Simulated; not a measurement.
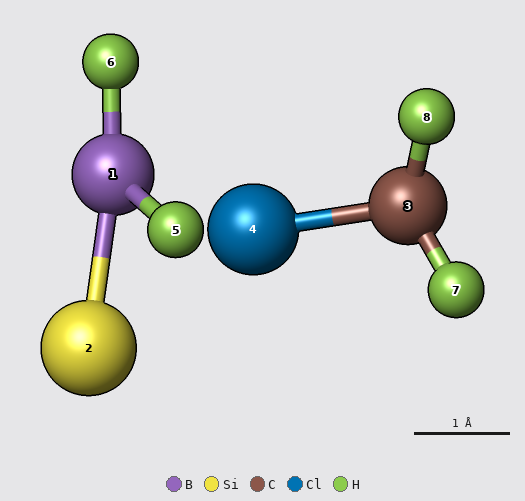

**Figure 1.** The structure as given in the input (ball-and-stick view, seen at a tilt; atoms are numbered from 1 in the order of the input). Bond lengths as drawn: B–H 1.18 to 1.32 Å, B–Si 1.85 Å, C–Cl 1.67 Å and C–H 1.08 Å.

**Run report: CH4BClSi, single-point calculation**

The run: single-point calculation of CH4BClSi. Method and program: RKS wB97M-V/def2-TZVPP.

The geometry comes from this level: PBE0-D4/def2-TZVP.

Input file:
```yaml
crystal:
  periodic: [false, false, false]
  atoms:
    - {symbol: B, position_ang: [-1.210986, 0.932698, -0.351794]}
    - {symbol: Si, position_ang: [-2.269088, -0.305561, 0.530416]}
    - {symbol: C, position_ang: [1.542296, -0.942150, -0.120461]}
    - {symbol: Cl, position_ang: [0.022245, -0.798868, -0.804910]}
    - {symbol: H, position_ang: [-1.003456, 0.829938, 0.946614]}
    - {symbol: H, position_ang: [-0.710233, 1.862658, -0.887349]}
    - {symbol: H, position_ang: [1.556714, -1.579670, 0.755274]}
    - {symbol: H, position_ang: [2.072509, 0.000956, -0.067792]}
basis:
  gaussian: {orbitals: def2-TZVPP}
hamiltonian: {xc: {name: wB97M-V}}
```

Run on 2 threads of Arm Neoverse V2, 95 GiB of memory available, shared host.

Command:
```bash
dft run in.yaml --threads 2 --pin off --events-out ev --progress --plain --max-ram 4352MiB
```

What the program printed:
```
Functional definition: wB97M-V
  name "wB97M-V"
  cite "Mardirossian & Head-Gordon, J. Chem. Phys. 144, 214110 (2016) doi:10.1063/1.4952647"
  cite "Becke, J. Chem. Phys. 107, 8554 (1997) doi:10.1063/1.475007"
  cite "Vydrov & Van Voorhis, J. Chem. Phys. 133, 244103 (2010) doi:10.1063/1.3521275"
  # Of w^i u^j: cxij and so on, Table III.
  parameter omega = 0.3/bohr
  parameter cx = 0.15
  parameter cx01 = 1.007
  parameter cx10 = 0.259
  parameter css00 = 0.443
  parameter css04 = -1.437
  parameter css10 = -4.535
  parameter css20 = -3.390
  parameter css43 = 4.278
  parameter cos00 = 1.000
  parameter cos10 = 1.358
  parameter cos20 = 2.924
  parameter cos21 = -8.812
  parameter cos60 = -1.390
  parameter cos61 = 9.142
  parameter b = 6.0
  parameter c = 0.01
  gx(w, u) = 1 - cx + cx01*u + cx10*w
  gss(w, u) = css00 + css04*u^4 + css10*w + css20*w^2 + css43*w^4*u^3
  gos(w, u) = cos00 + cos10*w + (cos20 + cos21*u)*w^2 + (cos60 + cos61*u)*w^6
  exchange = spin_sum(e_x_unif_sr(omega)*gx(b97_w, b97_u_x)) + cx*exact_x_sr(omega) + exact_x_lr(omega)
  correlation = spin_sum(e_c_pw_mod_same_spin*gss(b97_w, b97_u_same))
      + integral(e_c_pw_mod_opposite_spin*gos(b97_w_opposite, b97_u_opposite)) + vv10(b, c)
1186 factors; their error is unknown
261 factors; integrals over basis functions are off by at most 1.3e-5 eV
mean field evaluation 1: about -22168.0558 eV, gradient 4.0e1 eV
mean field evaluation 2: about -22165.0995 eV, gradient 5.0e1 eV
mean field evaluation 4: about -22172.2217 eV, gradient 3.1e0 eV
mean field evaluation 8: about -22172.2629 eV, gradient 1.0e-1 eV
mean field evaluation 16: about -22172.2752 eV, gradient 4.8e-4 eV
mean field -22172.27522734 eV, -814.8160856967 hartree, gradient 5.5e-5 eV, S^2 0.000000; 0 other end points of the search recorded, 0 dependent functions left out
reference -22172.27527578 eV, -814.8160874768 hartree; 23, 23 occupied and 179, 179 virtual orbitals, 1186 factors
Total energy: -22172.27527578 eV, -814.8160874768 hartree
```

Key numbers:

| quantity | value |
| --- | --- |
| outcome | converged |
| total energy | −22172.2753 eV |
| SCF solution under orbital rotations | stable |
| wall time | 10 s (CPU time 19 s) |
| peak memory | 0.46 GiB |
